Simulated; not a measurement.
# Cu on a SiC(100) slab cut from the P6_3mc phase: a probe moved over the surface at fixed height, part 4 of 4

A grid of calculations on Cu on a SiC(100) slab cut from the P6_3mc phase (16 atoms of substrate and one adsorbate in a 2 × 1 cell), to see where the energy is lowest and how it rises around there.

DFT PBE+D3(BJ), scalar-relativistic, plane waves, PAW.

## Step 8: The run at (0/6, 5/6) of the map's two axes

File input.yaml:

```yaml
crystal:
  lattice:
    - [6.1399130002, 0.0, 0.0]
    - [0.0, 5.038179463, 0.0]
    - [0.0, 0.0, 20.5689664841]
  atoms:
    - { symbol: Si, position: [0.0, 0.99540062, 0.1944677193] }
    - { symbol: Si, position: [0.5, 0.99540062, 0.1944677193] }
    - { symbol: C, position: [0.0, 0.61959938, 0.1944677193] }
    - { symbol: C, position: [0.5, 0.61959938, 0.1944677193] }
    - { symbol: Si, position: [0.25, 0.49540062, 0.2375530199] }
    - { symbol: Si, position: [0.75, 0.49540062, 0.2375530199] }
    - { symbol: C, position: [0.25, 0.11959938, 0.2375530199] }
    - { symbol: C, position: [0.75, 0.11959938, 0.2375530199] }
    - { symbol: Si, position: [0.25, 0.993864122, 0.3280224332] }
    - { symbol: Si, position: [0.75, 0.993864122, 0.3280224332] }
    - { symbol: C, position: [0.25, 0.6246697045, 0.3281616961] }
    - { symbol: C, position: [0.75, 0.6246697045, 0.3281616961] }
    - { symbol: Si, position: [0.0, 0.4648708404, 0.3547612937] }
    - { symbol: Si, position: [0.5, 0.4648708404, 0.3547612937] }
    - { symbol: C, position: [0.0, 0.1223800478, 0.3631182194] }
    - { symbol: C, position: [0.5, 0.1223800478, 0.3631182194] }
    - { symbol: Cu, position: [0.0, 0.9557133811, 0.4992456229], spin: 1.0 }
basis:
  ecutwfc: 420
kpoints:
  mp_grid: { grid: [5, 5, 1] }
hamiltonian:
  xc: pbe
  pseudopotentials: { kind: paw, paw: { folder: soft_1 } }
  dispersion: d3bj
scf:
  occupations: { method: gaussian, width: 0.05 }
output:
  forces: true
  eigenvalues: true
  populations: true
magnetization:
  spin_polarized: true
efield:
  axis: 3
  dipole_correction: true
  ramp_width: 0.04
```

On the command line:

```
$ dft run input.yaml --threads 4 --pin off --max-ram 12288MiB --backend cpu --events-out ev --progress --plain --runs-dir out
```

The log of the run, shortened:

```text
Warning: RAYON_NUM_THREADS=4 ignored (pool sized by the plan → 4); use --threads N
[...]
Pseudopotentials: kind: paw
Pseudopotential: Si, paw, valence charge 4, recommended cutoff 420 eV (normal), <dir>
Pseudopotential: C, paw, valence charge 4, recommended cutoff 420 eV (normal), <dir>
Pseudopotential: Cu, paw, valence charge 19, recommended cutoff 420 eV (normal), <dir>
Functional definition: PBE
[...]
Crystal: 17 atoms, lattice volume = 636.280 Å³
[...]
     3      C      4.8253    -0.0344
     4     Si      3.0166     0.0063
     5     Si      3.0166     0.0063
     6      C      4.9031     0.0015
     7      C      4.9031     0.0015
     8     Si      2.9323     0.0042
     9     Si      2.9323     0.0042
    10      C      4.9421     0.0021
    11      C      4.9421     0.0021
    12     Si      2.9902     0.0730
    13     Si      2.9627     0.0008
    14      C      4.9334     0.0539
    15      C      4.9191     0.0107
    16     Cu     18.9142     0.6720
  spilling = 0.010016 (of n_electrons = 83.000000)
```

Wall time 62 s (4 threads of Arm Neoverse V1, shared host); peak memory 1.4 GiB.

Read from this run: gap on the mesh 0.19 eV (a mesh can miss band crossings, so it may be none); dipole along +c 0.058 e·Å per cell.

## Step 9: Energy over the grid

24 points were computed, 12 more follow by symmetry. Energies in meV, from the lowest computed point:

```csv
"position of Cu17 along the second surface vector, from above C15 ↓, position of Cu17 along the first surface vector, from above C15 →",0/6,1/6,2/6,3/6,4/6,5/6
5/6,136,171,242,279,242,171
4/6,163,195,258,291,258,195
3/6,91,126,199,237,199,126
2/6,0,40,124,167,124,40
1/6,15,57,142,186,142,57
0/6,76,115,195,236,195,115
```

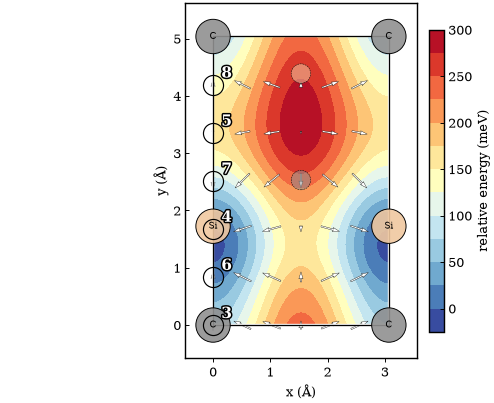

The map; numbers mark the steps of this session that print a point's run. The picture shows filled contours, arrows along the force (downhill), longer where it is stronger, labelled circles for the atoms of the top layer and small dashed ones for the second layer, the outline of one cell of the plane.

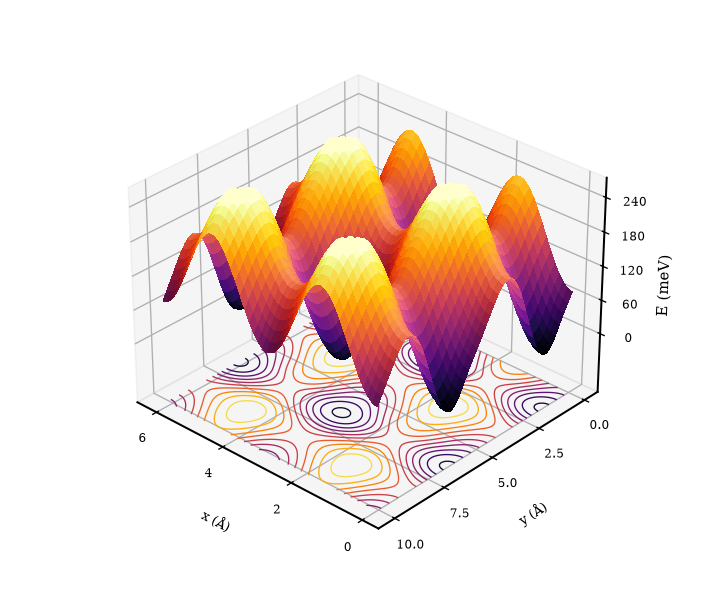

The same map in relief. The picture shows a relief with its contours projected below, the highest walls cut off. Between grid points the surface is interpolated.

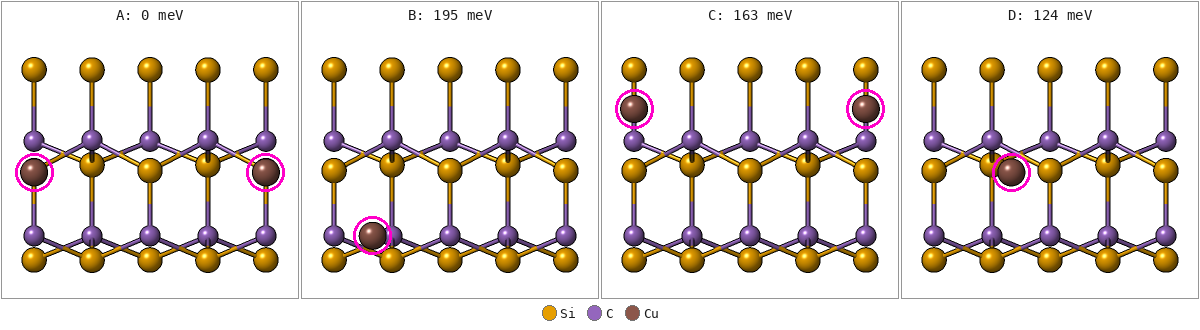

Structures on the grid, at one scale: A at (0/6, 2/6) of the map's two axes; B at (2/6, 0/6) of the map's two axes; C at (0/6, 4/6) of the map's two axes; D at (4/6, 2/6) of the map's two axes. Rings mark the moved atoms.

On the same grid, band gap on the k-mesh (eV):

| position of Cu17 along the second surface vector, from above C15 ↓, position of Cu17 along the first surface vector, from above C15 → | 0/6 | 1/6 | 2/6 | 3/6 | 4/6 | 5/6 |
| --- | --- | --- | --- | --- | --- | --- |
| 5/6 | 0.19 | 0.19 | 0.17 | 0.15 | 0.17 | 0.19 |
| 4/6 | 0.16 | 0.19 | 0.24 | 0.25 | 0.24 | 0.19 |
| 3/6 | 0.10 | 0.11 | 0.14 | 0.14 | 0.14 | 0.11 |
| 2/6 | 0.18 | 0.18 | 0.17 | 0.16 | 0.17 | 0.18 |
| 1/6 | 0.11 | 0.10 | 0.08 | 0.07 | 0.08 | 0.10 |
| 0/6 | 0.03 | 0.03 | 0.03 | 0.01 | 0.03 | 0.03 |

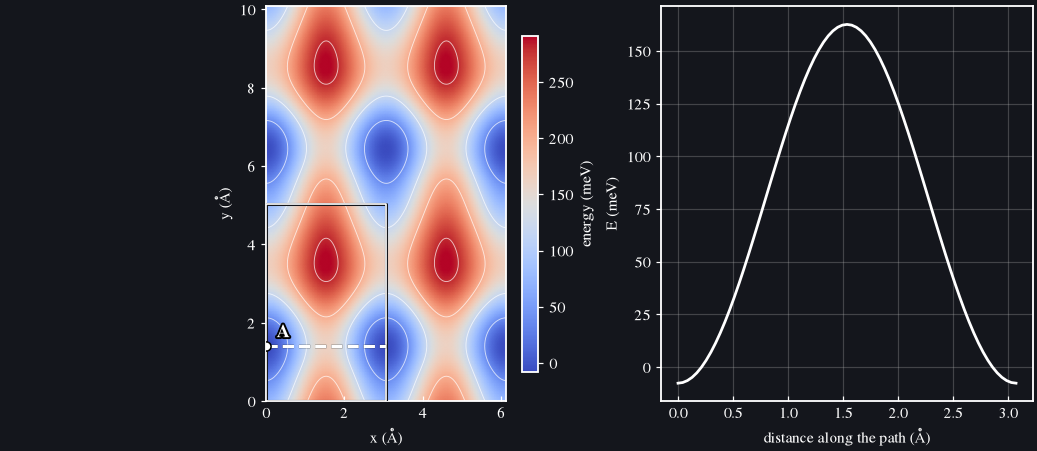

The easiest path on the interpolated surface, from A. Drawn: a smooth colour map, a line along the lowest path, the outline of one cell of the 2 × 2 shown, the energy along the path at the right. Between grid points the surface is interpolated.

## Step 10: Outcome

This closing draws on all 4 parts.

```
                   quantity                                                                                                           value
               lowest point                                           the top site over a surface Si atom, (0/6, 2/6) of the map's two axes
     highest computed point                                                      (3/6, 4/6) of the map's two axes, 291 meV above the lowest
band gap on the k-mesh (eV)  0.01 at (3/6, 0/6) of the map's two axes to 0.25 at (3/6, 4/6) of the map's two axes; 0.18 at the lowest point
        time for all points                                                                                30 min on 4 threads, shared host
```

**Reading.** The lowest computed point is at the top site over a surface Si atom, (0/6, 2/6) of the map's two axes. The grid shows no well of another kind. The highest computed point, a fourfold hollow (C–C–Si–Si), (3/6, 4/6) of the map's two axes, lies 291 meV above the lowest. On the interpolated surface the easiest way out of the lowest well to its copy in the next cell or period passes a barrier of about 170 meV. The host is rigid and the atom is kept to this plane, so wells and barriers of the map are not those of diffusion.
